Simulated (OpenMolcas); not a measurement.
**H2 (hydrogen): B97-2/aug-cc-pVQZ**

What is the vertical electron affinity of H2 (hydrogen) at B97-2/aug-cc-pVQZ? 

The calculation is run with OpenMolcas 26.06.

**Experimental background.**

H₂ is two protons held by a single σ bond made of one electron pair, and its light nuclei make zero-point motion and isotopic mass matter in almost every measured energy. Coulomb explosion imaging of a supersonic jet gives an equilibrium distance of 1.34 a.u., from a Morse fit to the measured potential [9]. This is unusually short against the accepted value of about 1.4 a.u. and is a poor test of a calculated bond length.

The strength of the bond has been measured very precisely in D₂. Laser spectroscopy of a supersonic beam gives an adiabatic ionization energy of 124745.39374 ± 0.00003 cm⁻¹ between rovibrational ground levels, and a thermochemical cycle then gives D₀ = 36748.36228 ± 0.00003 cm⁻¹ for the centroid of the N = 0 level [5]. The static well depth of D₂ is greater than D₀ by the zero-point energy, roughly 0.19 eV. The static adiabatic ionization energy lies above the measured one by roughly 0.09 eV, because the ion is more weakly bound and has less zero-point energy.

Rotation of H₂ appears in the Raman spectrum of para-enriched gas at about 3 bar and room temperature, with lines at 355 (J = 0→2), 586 (1→3), 812 (2→4) and 1032 cm⁻¹ (3→5) [6]. High in the ground-state well, the v = 11 levels of H₂ with J = 1, 3, 4 and 5 lie at 32937.7554 ± 0.0016, 33186.4791 ± 0.0016, 33380.1025 ± 0.0033 and 33615.5371 ± 0.0018 cm⁻¹ above v = 0, J = 0; they were extracted from two-photon EF–X transitions using known EF level energies [7]. They test the anharmonic part of the potential, not a harmonic frequency.

Electronic excitation weakens the bond. In VUV absorption of D₂, the B state has its v = 0 and v = 1 levels (J = 0) at 90633.47 and 91575.79 cm⁻¹ above the ground level, each ± 0.03 cm⁻¹ [4], a much smaller vibrational spacing than in the ground state. The C ¹Πᵤ⁻ level with v = 0, J = 1 lies at 99424.672 ± 0.006 cm⁻¹, an earlier laser value quoted in [4]. The Q(1) line of the D–X (0,0) band of D₂ is at 113162.66 ± 0.06 cm⁻¹ [8].

Electron energy loss shows broader envelopes. Fits averaged over beam energies of 14–25 keV put the main excitation peak at 12.67 ± 0.02 eV in H₂ and 12.80 ± 0.04 eV in D₂, for gas at about 30 K [2]. A fit with three excitation peaks at 18.6 keV, on gas with 96 % D₂, gives 11.793 ± 0.020, 12.730 ± 0.005 and 14.875 ± 0.011 eV [3]. The two D₂ values near 12.8 eV are not the same quantity: the first is the only excitation peak in its fit, the second is one of three.

The closed shell interacts only weakly with rare gases. At room temperature, the second virial coefficient of the deuteron shielding of dilute D₂, after subtraction of an estimated bulk susceptibility term, is −0.55 ± 0.20 in He, 0.27 ± 0.09 in Ne and −3.78 ± 0.62 ppm mL/mol in Ar [1]. The Ne value is a small difference of two large terms and is opposite in sign to the calculated −0.38 ppm mL/mol, so its sign is not secure.

Sources

[1] "Weak intermolecular interactions in gas-phase NMR" (2011, arXiv:1107.5261)
[2] "Electron scattering on hydrogen and deuterium molecules at 14-25 keV by the "Troitsk nu-mass" experiment" (2016, arXiv:1603.04243)
[3] "Precision measurement of the electron energy-loss function in tritium and deuterium gas for the KATRIN experiment" (2021, arXiv:2105.06930)
[4] "VUV Fourier-transform absorption study of the Lyman and Werner bands in D2" (2012, arXiv:1204.3024)
[5] "Improved Ionization and Dissociation Energies of the Deuterium Molecule" (2022, arXiv:2202.00532)
[6] "Reconversion of Parahydrogen Gas in Surfactant-Coated Glass NMR Tubes" (2023, doi:10.3390/molecules28052329)
[7] "Precision measurements and test of molecular theory in highly excited vibrational states of H2 (v = 11)" (2016, doi:10.1007/s00340-016-6570-1)
[8] "VUV Spectroscopic Study of the D^1\Pi State of Molecular Deuterium" (2013, arXiv:1301.0415)
[9] "Determination of the He-He, Ne-Ne, Ar-Ar, and H$_{2}$ interaction potential by wave function imaging" (2018, arXiv:1802.02787)

The runs below aren't set against these values.

### Step 1. The structure to begin with

H2 has 2 atoms, charge 0, and is taken as a singlet. As SMILES, `[H][H]`. The coordinates come from a PBE0-D4/def2-TZVP relaxation.

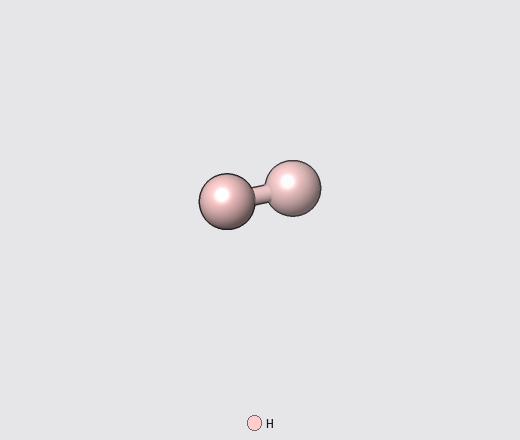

Viewed from a chosen angle; hydrogen pink.

### Step 2. A single-point energy at B97-2/aug-cc-pVQZ

The input, job.input:

```
>>> EXPORT MOLCAS_PRINT=2

&GATEWAY
 BasLib = $CurrDir
 Coord
 2
 angstrom
 H        0.319300      -0.099200       0.165500
 H       -0.319300       0.099200      -0.165500
 Basis = aug-cc-pVQZ
 Group = NoSym

&SEWARD

&SCF
 KSDFT = HYB_GGA_XC_B97_2
 PrOrbitals = 0
```

The basis set aug-cc-pVQZ is read from a file made from the Basis Set Exchange's data (not shown).

The run is started by

```bash
$ export MOLCAS_MEM=1860
$ pymolcas job.input > job.log
```

The program printed:

```text
--- Start Module: gateway ---
[...]
--- Stop Module: gateway /rc=_RC_ALL_IS_WELL_ ---
--- Start Module: seward ---
[...]
      Basis functions           92
--- Stop Module: seward /rc=_RC_ALL_IS_WELL_ ---
[...]
--- Start Module: scf ---
[...]
       Convergence after   6 Iterations
[...]
::    Total KS-DFT energy                              -1.1768275668
[...]
      Total spin, S                                     0.0000000000
[...]
      Total electronic charge=    2.000000
      Total            charge=   -0.000000
[...]
      Dipole Moment (debye):
      Origin of the operator (angstrom)=   -0.0000    0.0000   -0.0000
                   X=  7.9550E-14               Y= -2.8254E-14               Z=  4.8418E-14           Total=  9.7319E-14
      Quadrupole Moment (debye*angstrom):
[...]
--- Stop Module: scf /rc=_RC_ALL_IS_WELL_ ---
[...]
```

It took 5.7 s on 1 thread of Arm Neoverse V1, shared host; peak memory 0.51 GiB.

### Step 3. The doublet anion, same level

The input, job.input:

```
>>> EXPORT MOLCAS_PRINT=2

&GATEWAY
  BasLib = $CurrDir
  Coord
  2
  angstrom
  H        0.319300      -0.099200       0.165500
  H       -0.319300       0.099200      -0.165500
  Basis = aug-cc-pVQZ
  Group = NoSym

&SEWARD

&SCF
  UHF
  Charge = -1
  Spin = 2
  KSDFT = HYB_GGA_XC_B97_2
  PrOrbitals = 0
```

The basis set aug-cc-pVQZ is read from a file made from the Basis Set Exchange's data (not shown).

The run is started by

```bash
$ export MOLCAS_MEM=1860
$ pymolcas job.input > job.log
```

The program printed:

```text
--- Start Module: gateway ---
[...]
--- Stop Module: gateway /rc=_RC_ALL_IS_WELL_ ---
--- Start Module: seward ---
[...]
      Basis functions           92
--- Stop Module: seward /rc=_RC_ALL_IS_WELL_ ---
[...]
--- Start Module: scf ---
[...]
       Convergence after  16 Iterations
[...]
::    Total KS-DFT energy                              -1.1412721633
[...]
      Total spin, S                                     0.5001124316
[...]
      Total electronic charge=    3.000000
      Total            charge=   -1.000000
[...]
      Dipole Moment (debye):
      Origin of the operator (angstrom)=   -0.0000    0.0000   -0.0000
                   X= -3.9284E-08               Y=  1.2246E-08               Z= -2.0576E-08           Total=  4.6006E-08
      Center of Charge (angstrom)
[...]
--- Stop Module: scf /rc=_RC_ALL_IS_WELL_ ---
[...]
```

Run time: 13 s. Hardware: 1 thread of Arm Neoverse V1, shared host; peak memory 0.51 GiB.

### Step 4. Outcome

Level: B97-2/aug-cc-pVQZ.

| quantity | value |
| --- | --- |
| singlet H2: total energy | -1.17683 Eh |
| singlet H2: dipole moment | 0.00 D |
| singlet H2: HOMO energy | -11.74 eV |
| singlet H2: LUMO energy | 0.66 eV |
| singlet H2: HOMO–LUMO gap | 12.40 eV |
| doublet anion: total energy | -1.14127 Eh |
| doublet anion: HOMO energy (highest over α and β) | 1.90 eV |
| doublet anion: LUMO energy (lowest over α and β) | 2.78 eV |
| doublet anion: ⟨S²⟩ | 0.750 |
| vertical electron affinity (to the doublet anion) | -0.968 eV |

In words: The anion lies 0.97 eV (93.4 kJ/mol) above the neutral: the electron isn't bound at this level, and such a value depends on the basis. The HOMO (doublet anion) lies at positive energy, 1.90 eV; only total energies tell whether the electron is bound.
